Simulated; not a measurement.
# RbBr (Pm-3m): from the cell to its phonons

Wanted: phonon frequencies of RbBr (Pm-3m) and what follows from them.

Method: DFT LDA, scalar-relativistic, plane waves, PAW; PAW set soft_1.

## (1) The structure

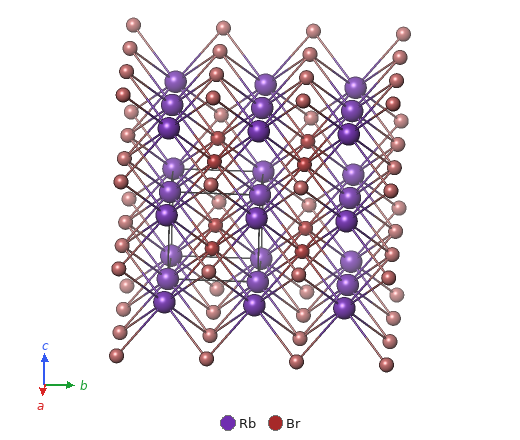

Start, viewed slightly off an axis; rubidium purple, bromine red. 2×2×2 cells are drawn. Some periodic images of atoms are drawn too.

## (2) Relaxation

Harmonic phonons are second derivatives at a point where the forces vanish, and they are wanted at zero stress, so atoms and cell are relaxed first.

File input.yaml:

```yaml
crystal:
  lattice:
    - [4.1260773, 0.0, 0.0]
    - [0.0, 4.1260773, 0.0]
    - [0.0, 0.0, 4.1260773]
  atoms:
    - { symbol: Rb, position: [0.0, 0.0, 0.0] }
    - { symbol: Br, position: [0.5, 0.5, 0.5] }
kpoints:
  mp_grid: { grid: [6, 6, 6] }
hamiltonian:
  xc: lda
  pseudopotentials: { kind: paw, paw: { folder: soft_1 }, xc_functional: pbe }
scf:
  occupations: { method: gaussian, width: 0.02 }
output:
  forces: true
  stress: true
  eigenvalues: true
relax:
  adjacent_minimum: "off"
  f_tol: 0.005
  max_steps: 80
  cell: { stress_tol: 0.05 }
```

The run is started by

```bash
$ dft run input.yaml --threads 4 --pin off --max-ram 10240MiB --backend cpu --events-out ev --progress --plain --runs-dir out
```

Numbers of over 12 decimals in the logs are rounded to 6 here.

The program printed:

```text
Engine: dft, aarch64-unknown-linux-gnu
Pseudopotentials: kind: paw
Pseudopotential: Rb, paw, valence charge 9, recommended cutoff 420 eV (normal), soft_1/Rb.paw
Pseudopotential: Br, paw, valence charge 7, recommended cutoff 420 eV (normal), soft_1/Br.paw
Functional definition: SPW92
  exchange = slater_x
  correlation = pw_c
Crystal: 2 atoms, lattice volume = 70.244 Å³
Basis set: ecut = 420 eV, 1357 PW (Γ)
Bands: 12, of which v1, the nominal top of the filled ones, is band 8 counted from 1 (7 counted from 0)
Symmetry: 48 space group operations
Space group: Pm-3m (ITA 221), of the structure as read, at distance tolerance 4.1e-5 Å
k-points: 20 of 216
Non-local potential: Rb, projectors of the file, l = 0: 3, l = 1: 2, l = 2: 2
Non-local potential: Br, projectors of the file, l = 0: 2, l = 1: 2, l = 2: 2
PAW form: soft (Blöchl's): semilocal exchange-correlation on the pseudo side does not see the compensation charge
PAW frozen core: Rb, regenerated for the run's functional, and the local potential with it (the file was generated under x = pbe(κ = 0.804, μ = 0.219515), c = pbe(β = 0.066725))
PAW frozen core: Br, regenerated for the run's functional, and the local potential with it (the file was generated under x = pbe(κ = 0.804, μ = 0.219515), c = pbe(β = 0.066725))
PAW one-centre angular grid: Rb, 110 points (default); XC on 64 Gauss nodes
PAW one-centre angular grid: Br, 110 points (default); XC on 64 Gauss nodes
Initial density: superposition of atomic densities (chi_scale 0.1, normalization cell, long waves kept (reshape's long-wave potential 0.00 eV rms))
Initial wavefunctions: pseudopotential atomic-orbital guess
Functional: x = slater, c = lda
SCF iter   1: F=—  HF=-5868.696190 eV  |F-HF|=—  |Δ(HF+E_count)|=         —  Δρ=3.18e-2  dr2=1.44e0  ethr=3.10e-3  ⟨swp⟩=8.3  Hψ=1652  notcnv=0
preconditioner: auto → none  [insulator: Δε(μ)=2.590 eV  Ē_g=13.045 eV  σ=0.020 eV  W_gap=1.00  n_scr=6 (ndim 8)  ℏωp=16.6 eV  f_vac=0.000  D(μ)=0.00/eV (n_scr^D=0)  ε∞_Penn≈2.6]
SCF iter   2: F=—  HF=-5868.117772 eV  |F-HF|=—  |Δ(HF+E_count)|=   5.78e-1  Δρ=8.20e-3  dr2=6.36e-2  ethr=3.10e-3  ⟨swp⟩=3.0  Hψ=713  notcnv=0
SCF iter   3: F=—  HF=-5868.098640 eV  |F-HF|=—  |Δ(HF+E_count)|=   1.91e-2  Δρ=2.88e-3  dr2=5.23e-3  ethr=3.98e-4  ⟨swp⟩=2.0  Hψ=392  notcnv=0
SCF iter   4: F=—  HF=-5868.098460 eV  |F-HF|=—  |Δ(HF+E_count)|=   1.81e-4  Δρ=8.38e-4  dr2=3.22e-4  ethr=3.27e-5  ⟨swp⟩=3.5  Hψ=470  notcnv=0
SCF iter   5: F=—  HF=-5868.098555 eV  |F-HF|=—  |Δ(HF+E_count)|=   9.54e-5  Δρ=5.62e-5  dr2=2.64e-6  ethr=2.02e-6  ⟨swp⟩=2.1  Hψ=395  notcnv=0
SCF iter   6: F=—  HF=-5868.098557 eV  |F-HF|=—  |Δ(HF+E_count)|=   1.87e-6  Δρ=1.61e-5  dr2=2.83e-7  ethr=6.25e-10  ⟨swp⟩=8.2  Hψ=1476  notcnv=0
SCF iter   7: F=-5868.098557 eV  HF=-5868.098557 eV  |F-HF|=6.57e-9  |Δ(HF+E_count)|=   1.04e-7  Δρ=3.08e-6  dr2=9.07e-9  ethr=6.25e-10  ⟨swp⟩=4.5  Hψ=821  notcnv=0
SCF 1 converged in 7 iterations: F = -5868.098557 eV  dr2 = 9.07e-9
  greatest PAW one-centre occupation: 0.973 electrons in one spin orbital (limit 2), on the Rb atom at site 0 (counted from 0), in its partial waves of l = 0
relax step   1: F+E_penalty+E_count = -5868.09855670 eV  Δ(F+E_penalty+E_count) = +0.000e0 eV  max|allowed force component| = 8.299e-30 eV/Å  Δτ_max = 0.0000 Å  P = -1.972 GPa  Ω = 70.244 Å³  (7 SCF iters, dr2 threshold 1.00e-7 eV, accepted)
Crystal: 2 atoms, lattice volume = 66.767 Å³
Basis set: ecut = 420 eV, 1309 PW (Γ)
Initial density: handed on by an earlier stage of this run
Initial wavefunctions: those handed on with the density
iter 1 solved again at ethr=8.32e-6 eV; its pass at ethr=3.10e-3 eV (dr2=1.33e-3 eV) is discarded
SCF iter   1: F=—  HF=-5868.135101 eV  |F-HF|=—  |Δ(HF+E_count)|=         —  Δρ=8.34e-4  dr2=1.40e-3  ethr=8.32e-6  ⟨swp⟩=2.0  Hψ=1867  notcnv=0
preconditioner: auto → none  [insulator: Δε(μ)=3.811 eV  Ē_g=13.271 eV  σ=0.020 eV  W_gap=1.00  n_scr=6 (ndim 8)  ℏωp=17.0 eV  f_vac=0.001  D(μ)=0.00/eV (n_scr^D=0)  ε∞_Penn≈2.6]
SCF iter   2: F=—  HF=-5868.134495 eV  |F-HF|=—  |Δ(HF+E_count)|=   6.06e-4  Δρ=4.45e-4  dr2=1.06e-4  ethr=8.32e-6  ⟨swp⟩=3.2  Hψ=461  notcnv=0
SCF iter   3: F=—  HF=-5868.134457 eV  |F-HF|=—  |Δ(HF+E_count)|=   3.81e-5  Δρ=1.62e-4  dr2=1.58e-5  ethr=6.65e-7  ⟨swp⟩=2.1  Hψ=310  notcnv=0
SCF iter   4: F=—  HF=-5868.134451 eV  |F-HF|=—  |Δ(HF+E_count)|=   5.65e-6  Δρ=2.80e-5  dr2=4.61e-7  ethr=9.90e-8  ⟨swp⟩=2.0  Hψ=354  notcnv=0
SCF iter   5: F=-5868.134451 eV  HF=-5868.134451 eV  |F-HF|=3.71e-9  |Δ(HF+E_count)|=   7.78e-8  Δρ=4.43e-6  dr2=7.24e-9  ethr=1.25e-9  ⟨swp⟩=6.0  Hψ=1162  notcnv=0
SCF 2 converged in 5 iterations: F = -5868.134451 eV  dr2 = 7.24e-9
relax step   2: F+E_penalty+E_count = -5868.13445129 eV  Δ(F+E_penalty+E_count) = -3.589e-2 eV  max|allowed force component| = 1.627e-30 eV/Å  Δτ_max = 0.0000 Å  P = -1.274 GPa  Ω = 66.767 Å³  energy of the carried Pulay correction = +2.206e-4 eV  (5 SCF iters, dr2 threshold 2.00e-7 eV, accepted)
Crystal: 2 atoms, lattice volume = 61.238 Å³
Basis set: ecut = 420 eV, 1213 PW (Γ)
iter 1 solved again at ethr=1.80e-5 eV; its pass at ethr=3.10e-3 eV (dr2=2.89e-3 eV) is discarded
SCF iter   1: F=—  HF=-5868.152756 eV  |F-HF|=—  |Δ(HF+E_count)|=         —  Δρ=1.30e-3  dr2=2.87e-3  ethr=1.80e-5  ⟨swp⟩=2.1  Hψ=2019  notcnv=0
preconditioner: auto → none  [insulator: Δε(μ)=4.142 eV  Ē_g=13.485 eV  σ=0.020 eV  W_gap=1.00  n_scr=6 (ndim 8)  ℏωp=17.8 eV  f_vac=0.001  D(μ)=0.00/eV (n_scr^D=0)  ε∞_Penn≈2.7]
SCF iter   2: F=—  HF=-5868.151490 eV  |F-HF|=—  |Δ(HF+E_count)|=   1.27e-3  Δρ=6.96e-4  dr2=2.30e-4  ethr=1.79e-5  ⟨swp⟩=3.1  Hψ=473  notcnv=0
SCF iter   3: F=—  HF=-5868.151413 eV  |F-HF|=—  |Δ(HF+E_count)|=   7.68e-5  Δρ=2.58e-4  dr2=3.42e-5  ethr=1.44e-6  ⟨swp⟩=2.2  Hψ=328  notcnv=0
SCF iter   4: F=—  HF=-5868.151399 eV  |F-HF|=—  |Δ(HF+E_count)|=   1.35e-5  Δρ=2.85e-5  dr2=4.09e-7  ethr=2.14e-7  ⟨swp⟩=2.1  Hψ=354  notcnv=0
SCF iter   5: F=-5868.151399 eV  HF=-5868.151399 eV  |F-HF|=6.12e-9  |Δ(HF+E_count)|=   5.37e-9  Δρ=6.57e-6  dr2=1.18e-8  ethr=1.25e-9  ⟨swp⟩=6.3  Hψ=1210  notcnv=0
SCF 3 converged in 5 iterations: F = -5868.151399 eV  dr2 = 1.18e-8
relax step   3: F+E_penalty+E_count = -5868.15139938 eV  Δ(F+E_penalty+E_count) = -1.695e-2 eV  max|allowed force component| = 1.693e-30 eV/Å  Δτ_max = 0.0000 Å  P = +0.470 GPa  Ω = 61.238 Å³  energy of the carried Pulay correction = +5.954e-4 eV  (5 SCF iters, dr2 threshold 2.00e-7 eV, accepted)
[...]
relax step   4: F+E_penalty+E_count = -5868.15302501 eV  Δ(F+E_penalty+E_count) = -1.626e-3 eV  max|allowed force component| = 1.923e-30 eV/Å  Δτ_max = 0.0000 Å  P = -0.063 GPa  Ω = 62.636 Å³  energy of the carried Pulay correction = +4.977e-4 eV  (4 SCF iters, dr2 threshold 2.00e-7 eV, accepted)
[...]
relax step   5: F+E_penalty+E_count = -5868.15307165 eV  Δ(F+E_penalty+E_count) = -4.663e-5 eV  max|allowed force component| = 2.317e-30 eV/Å  Δτ_max = 0.0000 Å  P = -0.003 GPa  Ω = 62.467 Å³  energy of the carried Pulay correction = +5.094e-4 eV  (4 SCF iters, dr2 threshold 1.00e-8 eV, accepted)
Initial wavefunctions: pseudopotential atomic-orbital guess (no wavefunctions were taken with the density)
iter 1 solved again at ethr=4.26e-6 eV; its pass at ethr=3.10e-3 eV (dr2=6.81e-4 eV) is discarded
SCF iter   1: F=—  HF=-5868.152586 eV  |F-HF|=—  |Δ(HF+E_count)|=         —  Δρ=8.20e-5  dr2=4.72e-7  ethr=4.26e-6  ⟨swp⟩=2.9  Hψ=2236  notcnv=0
eigensolver tolerance schedule: the retry pair's looser diagonalisation over-reported the residual by 1443.62 of it (diagonalisation noise at an unbounded share of the residual, at the tolerance the schedule requests for it); recorded, not acted on — ethr = c·dr2/N_el stays at c = 1.0e-1
preconditioner: auto → none  [insulator: Δε(μ)=4.111 eV  Ē_g=13.440 eV  σ=0.020 eV  W_gap=1.00  n_scr=6 (ndim 8)  ℏωp=17.6 eV  f_vac=0.000  D(μ)=0.00/eV (n_scr^D=0)  ε∞_Penn≈2.7]
SCF iter   2: F=—  HF=-5868.152591 eV  |F-HF|=—  |Δ(HF+E_count)|=   4.57e-6  Δρ=4.21e-5  dr2=1.24e-7  ethr=2.95e-9  ⟨swp⟩=3.4  Hψ=531  notcnv=0
SCF iter   3: F=—  HF=-5868.152591 eV  |F-HF|=—  |Δ(HF+E_count)|=   1.32e-7  Δρ=3.13e-6  dr2=4.43e-9  ethr=7.78e-10  ⟨swp⟩=1.6  Hψ=338  notcnv=0
SCF iter   4: F=—  HF=-5868.152591 eV  |F-HF|=—  |Δ(HF+E_count)|=   1.82e-9  Δρ=1.05e-6  dr2=2.09e-10  ethr=2.77e-11  ⟨swp⟩=2.1  Hψ=344  notcnv=0
SCF iter   5: F=—  HF=-5868.152591 eV  |F-HF|=—  |Δ(HF+E_count)|=  5.91e-11  Δρ=4.37e-7  dr2=3.04e-11  ethr=1.00e-12  ⟨swp⟩=6.2  Hψ=1123  notcnv=0
SCF iter   6: F=-5868.152591 eV  HF=-5868.152591 eV  |F-HF|=1.82e-12  |Δ(HF+E_count)|=  5.46e-12  Δρ=6.28e-8  dr2=3.34e-12  ethr=1.00e-12  ⟨swp⟩=5.8  Hψ=1028  notcnv=0
SCF 6 converged in 6 iterations: F = -5868.152591 eV  dr2 = 3.34e-12
relax step   6: F+E_penalty+E_count = -5868.15259117 eV  Δ(F+E_penalty+E_count) = +4.805e-4 eV  max|allowed force component| = 1.044e-30 eV/Å  Δτ_max = 0.0000 Å  P = -0.004 GPa  Ω = 62.467 Å³  stress off target by 4.10e-3 GPa  SCF on the basis re-selected at this cell (its energy is not comparable with the rows above)  (6 SCF iters)
basis re-selected at this cell: Δ(F+E_penalty+E_count) = +4.805e-4 eV, ΔP = -0.001 GPa vs the last step (what re-selecting the basis moved, of the pressure what is left beyond the Pulay correction that the steps carried, after the strain that the cell walked since its last selection, with what the two solves' SCF thresholds leave and, on support functions, any second-order correction that the steps lacked; it is no measure of the basis error at this ecutwfc). The dense FFT grid was sized anew with the basis: this SCF ran on 27×27×27 points, the steps before it on 30×30×30, so part of this shift can come from that change (see relax.cell in the input reference). [rest of the remark cut]
SCF converged after 6 iterations
Free energy (F): -5868.152591 eV
Harris-Foulkes:  -5868.152591 eV  (|F-HF|=1.82e-12)
Internal energy: -5868.152591 eV  (E = F + TS)
E sigma→0 (E₀):  -5868.152591 eV
Fermi energy:    5.570695 eV
--- Per-component energies (eV) ---
  E_band       = -78.461356
  E_kinetic    = 315.164389
  E_local      = -656.742064  (includes V_loc(G=0)·N_el)
  E_nonlocal   = 245.112638
  E_hartree    = 153.844064
  E_xc         = -319.035728
  E_vxc        = -240.406912  (∫ρ·V_xc dr)
  E_paw        = -4754.325298  (= ΣΔE_a)
  E_vpaw       = -49.277507  (= ΣTr[D̂ρ^β])
  E_aug_tail   = -0.000021  (compensation charges beyond the density's cutoff)
  E_ewald      = -852.648340
  E_core_change = 0.477770  (= ΣΔE_core)
  E_smearing   = -0.000000  (= −TS)
  E_closure    = -0.000000  (closes the sum)
  Σ components = -5868.152591   (vs F -5868.152591, Δ=0.00e0)
--- Forces (eV/Å), atoms counted from 1 ---
  atom   1  Rb     0.00000000    -0.00000000    -0.00000000
  atom   2  Br     0.00000000    -0.00000000     0.00000000
  max |Σ_I F_I| component: 2.12e-30 eV/Å
--- Stress (GPa, compression-positive) ---
       -0.004097      -0.000000       0.000000
       -0.000000      -0.004097       0.000000
        0.000000       0.000000      -0.004097
  P = ⅓ Tr σ = -0.0041 GPa (-0.041 kbar)
--- Band table (eV; the first three rows and the last of 20) ---
  k-point 0: bands = [... 4 lower, -5.3296, 3.3607, 3.3607, 3.3607, 7.6260, 8.6648, 8.6648, 13.6534]
  k-point 1: bands = [... 4 lower, -5.3100, 2.7136, 3.3249, 3.3249, 8.3807, 8.8945, 9.4169, 13.5002]
  k-point 2: bands = [... 4 lower, -5.2704, 1.7705, 3.2499, 3.2499, 9.5381, 9.8328, 10.9571, 13.0476]
  k-point 19: bands = [... 4 lower, -5.6568, 1.8133, 1.8133, 1.8133, 11.9045, 11.9045, 11.9045, 13.3003]
--- Relaxed structure (5 steps of the walk, 5 accepted, 1 SCFs on fresh bases) ---
  F+E_penalty+E_count = -5868.15259117 eV   max|allowed force component| = 1.044e-30 eV/Å   (the final SCF, on the basis selected at the relaxed cell)
  cell:  # Å, volume = 62.4671 Å³
    - [3.967806, 0, 0]
    - [0, 3.967806, 0.0]
    - [0, 0.0, 3.967806]
  atoms:
    - { symbol: Rb, position: [0, 0, 0] }
    - { symbol: Br, position: [0.500000, 0.5, 0.500000] }
```

Run time: 2.2 s. Hardware: 4 threads of Arm Neoverse V1, shared host; peak memory 0.33 GiB.

Relaxation path:

| step | energy less that of the first step (eV) | largest force component (eV/Å) | pressure (GPa) | volume (Å³) |
| --- | --- | --- | --- | --- |
| 1 | 0.0000 | 0.0000 | -1.97 | 70.24 |
| 2 | -0.0359 | 0.0000 | -1.27 | 66.77 |
| 3 | -0.0528 | 0.0000 | 0.47 | 61.24 |
| 4 | -0.0545 | 0.0000 | -0.06 | 62.64 |
| 5 | -0.0545 | 0.0000 | 0.00 | 62.47 |
| 6* | -0.0540 | 0.0000 | 0.00 | 62.47 |

Relaxation steps marked * repeat the geometry before them on a plane-wave basis chosen anew for their cell, so energy and pressure can jump there.

The run keeps the 48 symmetry operations that it works with, so distortions that break them were not tested.

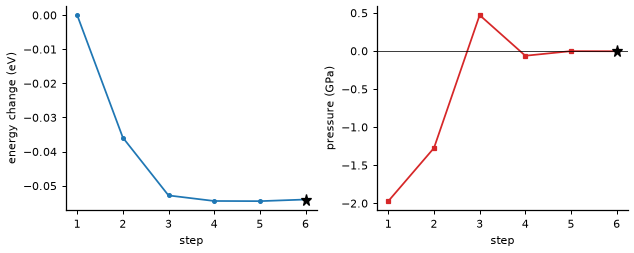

Energy and pressure along the relaxation. Stars mark steps on a basis chosen anew.

| conventional cell, symmetrised | before | after | change |
| --- | --- | --- | --- |
| a (Å) | 4.126 | 3.968 | -3.8 % |
| b (Å) | 4.126 | 3.968 | -3.8 % |
| c (Å) | 4.126 | 3.968 | -3.8 % |
| volume (Å³/atom) | 35.12 | 31.23 | -11.1 % |

The relaxed structure:

```xyz
2
Lattice="3.9678 0.0000 0.0000 0.0000 3.9678 0.0000 0.0000 0.0000 3.9678" Properties=species:S:1:pos:R:3 pbc="T T T"
Rb    0.0000    0.0000    0.0000
Br    1.9839    1.9839    1.9839
```

Numbers from this step:

* pressure: -0.004097 GPa
* gap on the k-mesh: 4.111 eV
* volume per atom: 31.23 Å³
* direct gap on mesh: 4.265 eV

In this step the volume went from 35.12 to 31.23 Å³/atom.

## (3) Bringing the structure to rest

The relaxation is repeated from its end on the same settings, as a check that it has come to rest.

input.yaml, the sections that differ from step 2:

```yaml
crystal:
  lattice:
    - [3.9678063062, 0.0, 0.0]
    - [0.0, 3.9678063062, 0.0]
    - [0.0, 0.0, 3.9678063062]
  atoms:
    - { symbol: Rb, position: [0.0, 0.0, 0.0] }
    - { symbol: Br, position: [0.5, 0.5, 0.5] }
output:
  forces: true
  stress: true
  eigenvalues: true
  write_density: true
  write_potential: true
  elf: true
  volumetric_format: npy
# kpoints, hamiltonian, scf, relax: as in step 2
```

The program printed:

```text
[...]
Crystal: 2 atoms, lattice volume = 62.467 Å³
Basis set: ecut = 420 eV, 1213 PW (Γ)
Bands: 12, of which v1, the nominal top of the filled ones, is band 8 counted from 1 (7 counted from 0)
Symmetry: 48 space group operations
[...]
k-points: 20 of 216
[...]
k-point 19: bands = [... 4 lower, -5.6568, 1.8133, 1.8133, 1.8133, 11.9045, 11.9045, 11.9045, 13.3003]
--- Relaxed structure (1 steps of the walk, 1 accepted, 1 SCFs on fresh bases) ---
[...]
cell:  # Å, volume = 62.4671 Å³
    - [3.9678063062, 0.0, 0.0]
    - [0.0, 3.9678063062, 0.0]
    - [0.0, 0.0, 3.9678063062]
  atoms:
    - { symbol: Rb, position: [0.0, 0.0, 0.0] }
    - { symbol: Br, position: [0.5, 0.5, 0.5] }
[key lines of the parts left out:]
SCF converged after 5 iterations
Free energy (F): -5868.152591 eV
Fermi energy:    5.570696 eV
P = ⅓ Tr σ = -0.0041 GPa (-0.041 kbar)
```

Wall time 0.96 s (4 threads); peak memory 0.32 GiB; 3 s of CPU time.

Little changed from the start: no atom moved by 0.005 Å and no cell edge by 0.1 %.

This step gave:

```
pressure : -0.004096 GPa
```

In this step the volume went from 31.23 to 31.23 Å³/atom.

## (4) Tight relaxation

Phonons need a cell at rest on their own settings, so the relaxation is repeated with tight tolerances on forces and stress, using the mesh and the filling of the phonon run that follows.

input.yaml, the sections that differ from step 3:

```yaml
kpoints:
  mp_grid: { grid: [8, 8, 8] }
scf:
  occupations: { method: fixed }
output:
  forces: true
  stress: true
  eigenvalues: true
relax:
  adjacent_minimum: "off"
  f_tol: 0.001
  max_steps: 60
  cell: { stress_tol: 0.01 }
# crystal, hamiltonian: as in step 3
```

The program printed:

```text
[...]
Crystal: 2 atoms, lattice volume = 62.467 Å³
Basis set: ecut = 420 eV, 1213 PW (Γ)
Bands: 12, of which v1, the nominal top of the filled ones, is band 8 counted from 1 (7 counted from 0)
Symmetry: 48 space group operations
[...]
k-points: 35 of 512
[...]
k-point 34: bands = [... 4 lower, -5.6567, 1.8131, 1.8131, 1.8131, 11.9045, 11.9045, 11.9045, 13.3002]
--- Relaxed structure (1 steps of the walk, 1 accepted, 1 SCFs on fresh bases) ---
[...]
cell:  # Å, volume = 62.4671 Å³
    - [3.9678063062, 0.0, 0.0]
    - [0.0, 3.9678063062, 0.0]
    - [0.0, 0.0, 3.9678063062]
  atoms:
    - { symbol: Rb, position: [0.0, 0.0, 0.0] }
    - { symbol: Br, position: [0.5, 0.5, 0.5] }
[key lines of the parts left out:]
SCF converged after 5 iterations
Free energy (F): -5868.152734 eV
Fermi energy:    3.515085 eV
P = ⅓ Tr σ = -0.0056 GPa (-0.056 kbar)
```

Run time: 1.2 s. Hardware: 4 threads; peak memory 0.33 GiB.

Little changed from the start: no atom moved by 0.005 Å and no cell edge by 0.1 %.

Numbers from this step:

- pressure: -0.005640 GPa

The forces vanish by symmetry and the pressure is -0.006 GPa, within the tolerances set. The cell now holds 31.23 Å³/atom.

[end of part 1 of 3]

[Logs are printed without paths, hosts, clocks, repeated set-up lines and the standing remarks that a program may print on its own settings, such as how far it seeks lower states.]

[Hosts, paths, dates, database ids (printed as entryN), source tags and the programs' standing remarks are cut or masked in the printed files.]
